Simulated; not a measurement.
# CsH: n-type power factor against doping

CsH in the cubic space group Pm3̄m, with a = 3.630 Å, at 300 K. The bands were computed in Quantum ESPRESSO with LDA on 18 × 18 × 18 k-points. Transport follows from them with one relaxation time τ for all states and with bands that stay as they are when carriers are added. The cell was relaxed with the same functional.

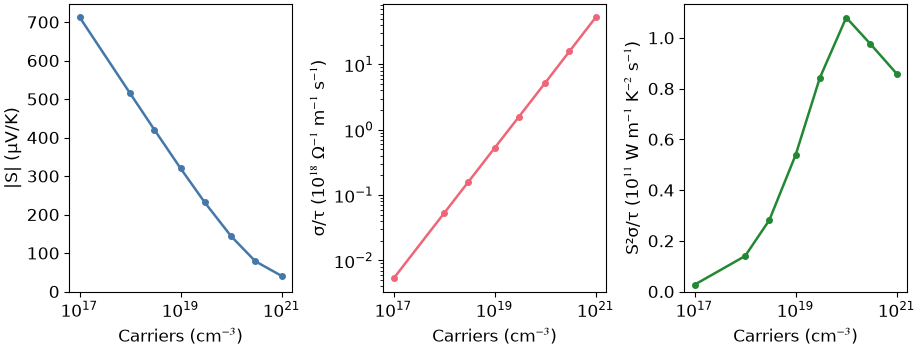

More electrons conduct better but lower |S|; S²σ weighs the two. Of the dopings shown, 10²⁰ cm⁻³ gives the largest S²σ/τ, 1.08 × 10¹¹ W m⁻¹ K⁻² s⁻¹, with |S| = 143 µV/K. To turn this into a power factor one needs τ, which these bands don't give: with τ = 10 fs it would be 11 µW cm⁻¹ K⁻². Whether the crystal can be doped that far is another question. Whether CsH takes this structure at room conditions isn't tested here.

Wall times in the study that this comes from, which may hold more runs than are used here (Quantum ESPRESSO's pw.x, LDA, CsH, 2 atoms, cutoff 40 Ry), all on 4 MPI ranks of Arm Neoverse V1, shared host:

| run | k-mesh | dense mesh | runs | wall time |
| --- | --- | --- | --- | --- |
| SCF | 6×6×6 | – | 2 | 1.9 to 2.2 s each |
| cell relaxation | 6×6×6 | – | 1 | 11 s |
| states at fixed density | 18×18×18 | 18×18×18 | 1 | 22 s |
| bands at fixed density | – | – | 2 | 4.7 to 23 s each |

Each time is that of one step. Some steps read the files of earlier runs, which need not all be listed here.

[This study's Quantum ESPRESSO runs used version 7.5.]
